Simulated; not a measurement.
# C3H6F radical: one molecule under many settings

How do the results and run time of C3H6F radical respond when the settings are drawn wide?

Computed with an electronic-structure code, Gaussian basis. Level: the settings change from run to run.

## 1. The molecule

The structure was relaxed beforehand with PBE0-D4 in a triple-zeta def2 set.

SMILES `[CH2]C(C)F`, 10 atoms, charge 0, spin multiplicity 2.

Atoms are counted from 1 here; the program's logs count them from 0.

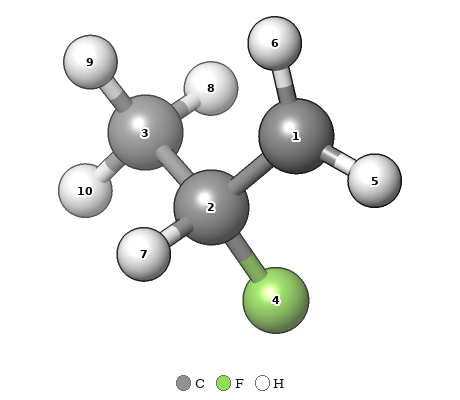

The geometry (carbon grey, fluorine green, hydrogen white); atoms are numbered from 1 in the order of the file.

Geometry (Å):

```xyz
10
C3H6F
C    -1.09214    0.80334   -0.31329
C     0.14021    0.02255   -0.53429
C     0.71281   -0.59179    0.72334
F    -0.12302   -0.99579   -1.45175
H    -1.81172    0.90448   -1.11452
H    -1.22056    1.37989    0.59307
H     0.90891    0.65193   -1.01312
H    -0.01925   -1.25414    1.18873
H     0.97673    0.19279    1.43596
H     1.61112   -1.16436    0.48887
```

## 2. wB97X/cc-pVTZ

This run has restricted open-shell orbitals, high accuracy.

Input file in.yaml:

```yaml
crystal:
  periodic: [false, false, false]
  atoms:
    - {symbol: C, position_ang: [-1.092140, 0.803343, -0.313290]}
    - {symbol: C, position_ang: [0.140211, 0.022548, -0.534285]}
    - {symbol: C, position_ang: [0.712815, -0.591790, 0.723340]}
    - {symbol: F, position_ang: [-0.123023, -0.995789, -1.451755]}
    - {symbol: H, position_ang: [-1.811717, 0.904481, -1.114520]}
    - {symbol: H, position_ang: [-1.220558, 1.379886, 0.593071]}
    - {symbol: H, position_ang: [0.908912, 0.651931, -1.013117]}
    - {symbol: H, position_ang: [-0.019245, -1.254141, 1.188729]}
    - {symbol: H, position_ang: [0.976726, 0.192795, 1.435956]}
    - {symbol: H, position_ang: [1.611119, -1.164363, 0.488871]}
basis:
  gaussian: {orbitals: cc-pVTZ}
magnetization: {spin_polarized: false, initial_magnetization: 1}
hamiltonian: {xc: {name: wB97X}}
accuracy: high
output: {forces: true}
```

Launch:

```bash
> dft run in.yaml --threads 4 --pin off --events-out ev --progress --plain --max-ram 10444MiB
```

Log (excerpt; [...] marks lines left out):

```text
Functional definition: wB97X
  name "wB97X"
  cite "Chai & Head-Gordon, J. Chem. Phys. 128, 084106 (2008) doi:10.1063/1.2834918"
  cite "Becke, J. Chem. Phys. 107, 8554 (1997) doi:10.1063/1.475007"
[...]
  # The coefficients of nought are those of the uniform gas.
[...]
      + exact_x_lr(omega)
[...]
      + integral(e_c_pw_opposite_spin*poly(b97_u_opposite, 1, cos1, cos2, cos3, cos4))
3674 factors; integrals over basis functions are off by at most 3.8e-9 eV
398 factors; integrals over basis functions are off by at most 2.5e-9 eV
[...]
mean field -5924.75117181 eV, -217.7305896236 hartree, gradient 4.8e-8 eV, S^2 0.750000; 0 other end points of the search recorded, 0 dependent functions left out
[...]
reference -5924.75116884 eV, -217.7305895142 hartree; 17, 16 occupied and 187, 188 virtual orbitals, 3674 factors
Total energy: -5924.75116884 eV, -217.7305895142 hartree
Atom 0 at    -1.092140     0.803343    -0.313290 Å, force    -0.144874     0.090580     0.020751 eV/Å
Atom 1 at     0.140211     0.022548    -0.534285 Å, force     0.153633     0.143484    -0.054289 eV/Å
Atom 2 at     0.712815    -0.591790     0.723340 Å, force     0.053487    -0.059706     0.116252 eV/Å
Atom 3 at    -0.123023    -0.995789    -1.451755 Å, force    -0.033990    -0.102361    -0.068943 eV/Å
Atom 4 at    -1.811717     0.904481    -1.114520 Å, force     0.058545    -0.013852     0.047585 eV/Å
Atom 5 at    -1.220558     1.379886     0.593071 Å, force     0.012526    -0.038371    -0.048055 eV/Å
Atom 6 at     0.908912     0.651931    -1.013117 Å, force    -0.065174    -0.044599     0.041630 eV/Å
Atom 7 at    -0.019245    -1.254141     1.188729 Å, force     0.037259     0.033214    -0.030040 eV/Å
Atom 8 at     0.976726     0.192795     1.435956 Å, force    -0.015197    -0.038393    -0.035783 eV/Å
Atom 9 at     1.611119    -1.164363     0.488871 Å, force    -0.056214     0.030004     0.010894 eV/Å
Dipole moment:     0.090324     0.271207     0.264663 e Å
```

Run time: 40 s. Hardware: 4 threads of Arm Neoverse V1, shared host; peak memory 1.7 GiB.

Largest force 0.217 eV/Å, dipole 1.87 D.

## 3. B97/def2-TZVP

Set apart from the defaults: high accuracy, the search for lower states set to off.

Edit in.yaml of step 2 so:

```diff
@@ -14,6 +14,7 @@
 basis:
-  gaussian: {orbitals: cc-pVTZ}
-magnetization: {spin_polarized: false, initial_magnetization: 1}
-hamiltonian: {xc: {name: wB97X}}
+  gaussian: {orbitals: def2-TZVP}
+magnetization: {spin_polarized: true, initial_magnetization: 1}
+hamiltonian: {xc: {name: B97}}
 accuracy: high
+scf: {lower_state_search: off}
 output: {forces: true}
```

Same command.

Log (excerpt; [...] marks lines left out):

```text
Functional definition: B97
  name "B97"
  cite "Becke, J. Chem. Phys. 107, 8554 (1997) doi:10.1063/1.475007"
[...]
      + integral(e_c_pw_opposite_spin*poly(b97_u_opposite, cos0, cos1, cos2))
[...]
2995 factors; integrals over basis functions are off by at most 4.0e-9 eV
[...]
mean field -5924.48451876 eV, -217.7207903045 hartree, gradient 3.3e-8 eV, S^2 0.754203; 0 other end points of the search recorded, 0 dependent functions left out
[...]
reference -5924.48452111 eV, -217.7207903909 hartree; 17, 16 occupied and 143, 144 virtual orbitals, 2995 factors
Total energy: -5924.48452111 eV, -217.7207903909 hartree
Atom 0 at    -1.092140     0.803343    -0.313290 Å, force    -0.172573     0.135341     0.023253 eV/Å
Atom 1 at     0.140211     0.022548    -0.534285 Å, force     0.053470     0.189228    -0.053706 eV/Å
Atom 2 at     0.712815    -0.591790     0.723340 Å, force     0.126432    -0.110138     0.238858 eV/Å
Atom 3 at    -0.123023    -0.995789    -1.451755 Å, force    -0.050978    -0.261005    -0.258132 eV/Å
Atom 4 at    -1.811717     0.904481    -1.114520 Å, force    -0.039353     0.012289    -0.024543 eV/Å
Atom 5 at    -1.220558     1.379886     0.593071 Å, force    -0.020160     0.029714     0.031012 eV/Å
Atom 6 at     0.908912     0.651931    -1.013117 Å, force     0.058763     0.042529    -0.032980 eV/Å
Atom 7 at    -0.019245    -1.254141     1.188729 Å, force    -0.022323    -0.035710     0.031916 eV/Å
Atom 8 at     0.976726     0.192795     1.435956 Å, force     0.020263     0.028838     0.044011 eV/Å
Atom 9 at     1.611119    -1.164363     0.488871 Å, force     0.046459    -0.031086     0.000312 eV/Å
Dipole moment:     0.094296     0.267879     0.264592 e Å
Checks for a lower state left out: stability, starts, cluster_reference, orbital_swaps, neighbouring_geometries, increment
```

Run time: 18 s. Hardware: 4 threads of Arm Neoverse V1, shared host; peak memory 0.76 GiB.

Largest force 0.371 eV/Å, dipole 1.86 D, ⟨S²⟩ 0.754.

## 4. RPBE/STO-3G

Set apart from the defaults: multiplicity 4, density fitting with cc-pVTZ-jkfit, a grid of angular degree 47, D3(BJ) dispersion.

Edit in.yaml of step 3 so:

```diff
@@ -14,7 +14,4 @@
 basis:
-  gaussian: {orbitals: def2-TZVP}
-magnetization: {spin_polarized: true, initial_magnetization: 1}
-hamiltonian: {xc: {name: B97}}
-accuracy: high
-scf: {lower_state_search: off}
-output: {forces: true}
+  gaussian: {orbitals: STO-3G, fitting: {mean_field: cc-pVTZ-jkfit}, final_grid: {core_spheres: 20, valence_spheres: 16, degree: 47}}
+magnetization: {spin_polarized: true, initial_magnetization: 3}
+hamiltonian: {xc: {name: RPBE}, dispersion: d3bj}
```

Same command.

Log:

```text
Functional definition: RPBE
  name "RPBE"
  cite "Hammer, Hansen & Nørskov, Phys. Rev. B 59, 7413 (1999) doi:10.1103/PhysRevB.59.7413"
  cite "Perdew, Burke & Ernzerhof, Phys. Rev. Lett. 77, 3865 (1996) doi:10.1103/PhysRevLett.77.3865"
  parameter kappa = 0.804
  parameter beta = 0.06672455060314922
  exchange = rpbe_x(kappa = kappa, mu = beta*pi^2/3)
  correlation = pbe_c(beta = beta)
496 factors; integrals over basis functions are off by at most 8.1e-4 eV
mean field evaluation 1: about -5833.7069 eV, gradient 1.4e1 eV
mean field evaluation 2: about -5825.0081 eV, gradient 2.5e1 eV
mean field evaluation 4: about -5835.5151 eV, gradient 3.6e0 eV
mean field evaluation 8: about -5835.6444 eV, gradient 1.4e-1 eV
mean field evaluation 16: about -5835.6493 eV, gradient 4.7e-3 eV
mean field evaluation 32: about -5835.6434 eV, gradient 6.6e-1 eV
mean field -5835.64926355 eV, -214.4561548902 hartree, gradient 6.2e-6 eV, S^2 3.752899; 3 other end points of the search recorded, 0 dependent functions left out
reference -5835.64928466 eV, -214.4561556661 hartree; 18, 15 occupied and 8, 11 virtual orbitals, 496 factors
Total energy: -5836.40719926 eV, -214.4840085139 hartree
```

Run time: 1.6 s. Hardware: 4 threads of Arm Neoverse V1, shared host.

⟨S²⟩ 3.753.

## 5. SVWN5/cc-pVTZ

Options: a grid of angular degree 23, high accuracy.

Edit in.yaml of step 4 so:

```diff
@@ -14,4 +14,6 @@
 basis:
-  gaussian: {orbitals: STO-3G, fitting: {mean_field: cc-pVTZ-jkfit}, final_grid: {core_spheres: 20, valence_spheres: 16, degree: 47}}
-magnetization: {spin_polarized: true, initial_magnetization: 3}
-hamiltonian: {xc: {name: RPBE}, dispersion: d3bj}
+  gaussian: {orbitals: cc-pVTZ, final_grid: {core_spheres: 8, valence_spheres: 7, degree: 23}}
+magnetization: {spin_polarized: true, initial_magnetization: 1}
+hamiltonian: {xc: {name: SVWN5}}
+accuracy: high
+output: {forces: true}
```

Same command.

Log (excerpt; [...] marks lines left out):

```text
Functional definition: SVWN5
  name "SVWN5"
  cite "Dirac, Proc. Camb. Phil. Soc. 26, 376 (1930) doi:10.1017/S0305004100016108"
  cite "Slater, Phys. Rev. 81, 385 (1951) doi:10.1103/PhysRev.81.385"
  cite "Vosko, Wilk & Nusair, Can. J. Phys. 58, 1200 (1980) doi:10.1139/p80-159"
[...]
3674 factors; integrals over basis functions are off by at most 3.8e-9 eV
[...]
mean field -5878.50298215 eV, -216.0310000014 hartree, gradient 5.3e-8 eV, S^2 0.752260; 0 other end points of the search recorded, 0 dependent functions left out
[...]
reference -5878.50298648 eV, -216.0310001608 hartree; 17, 16 occupied and 187, 188 virtual orbitals, 3674 factors
Total energy: -5878.50298648 eV, -216.0310001608 hartree
Atom 0 at    -1.092140     0.803343    -0.313290 Å, force     0.694008    -0.401477    -0.063960 eV/Å
Atom 1 at     0.140211     0.022548    -0.534285 Å, force    -0.689819    -0.210778     0.311219 eV/Å
Atom 2 at     0.712815    -0.591790     0.723340 Å, force    -0.165607     0.223433    -0.409937 eV/Å
Atom 3 at    -0.123023    -0.995789    -1.451755 Å, force     0.046002     0.086431     0.091153 eV/Å
Atom 4 at    -1.811717     0.904481    -1.114520 Å, force    -0.206669    -0.009931    -0.266463 eV/Å
Atom 5 at    -1.220558     1.379886     0.593071 Å, force    -0.029014     0.168273     0.296383 eV/Å
Atom 6 at     0.908912     0.651931    -1.013117 Å, force     0.276452     0.234076    -0.143464 eV/Å
Atom 7 at    -0.019245    -1.254141     1.188729 Å, force    -0.215343    -0.155651     0.092172 eV/Å
Atom 8 at     0.976726     0.192795     1.435956 Å, force     0.058989     0.207645     0.172296 eV/Å
Atom 9 at     1.611119    -1.164363     0.488871 Å, force     0.231001    -0.142020    -0.079399 eV/Å
Dipole moment:     0.102707     0.251223     0.252267 e Å
```

Run time: 8.5 s. Hardware: 4 threads of Arm Neoverse V1, shared host; peak memory 1 GiB.

Largest force 0.804 eV/Å, dipole 1.78 D, ⟨S²⟩ 0.752.

## 6. r2SCAN50/6-31G*

Edit in.yaml of step 5 so:

```diff
@@ -14,6 +14,4 @@
 basis:
-  gaussian: {orbitals: cc-pVTZ, final_grid: {core_spheres: 8, valence_spheres: 7, degree: 23}}
+  gaussian: {orbitals: "6-31G*"}
 magnetization: {spin_polarized: true, initial_magnetization: 1}
-hamiltonian: {xc: {name: SVWN5}}
-accuracy: high
-output: {forces: true}
+hamiltonian: {xc: {name: r2SCAN50}}
```

Launched as before.

Log (excerpt; [...] marks lines left out):

```text
Functional definition: r2SCAN50
  name "r2SCAN50"
  cite "Bursch, Neugebauer, Ehlert & Grimme, J. Chem. Phys. 156, 134105 (2022) doi:10.1063/5.0086040"
  cite "Furness, Kaplan, Ning, Perdew & Sun, J. Phys. Chem. Lett. 11, 8208 (2020) doi:10.1021/acs.jpclett.0c02405"
  cite "Furness, Kaplan, Ning, Perdew & Sun, J. Phys. Chem. Lett. 11, 9248 (2020) doi:10.1021/acs.jpclett.0c03077"
  parent r2scan
[...]
753 factors; integrals over basis functions are off by at most 5.5e-4 eV
[...]
mean field -5919.77115525 eV, -217.5475773904 hartree, gradient 3.6e-5 eV, S^2 0.757225; 0 other end points of the search recorded, 0 dependent functions left out
reference -5919.77115887 eV, -217.5475775234 hartree; 17, 16 occupied and 55, 56 virtual orbitals, 753 factors
Total energy: -5919.77115887 eV, -217.5475775234 hartree
```

Wall time 1.8 s (4 threads of Arm Neoverse V1, shared host).

⟨S²⟩ 0.757.

(Part 1 of 2 ends here.)
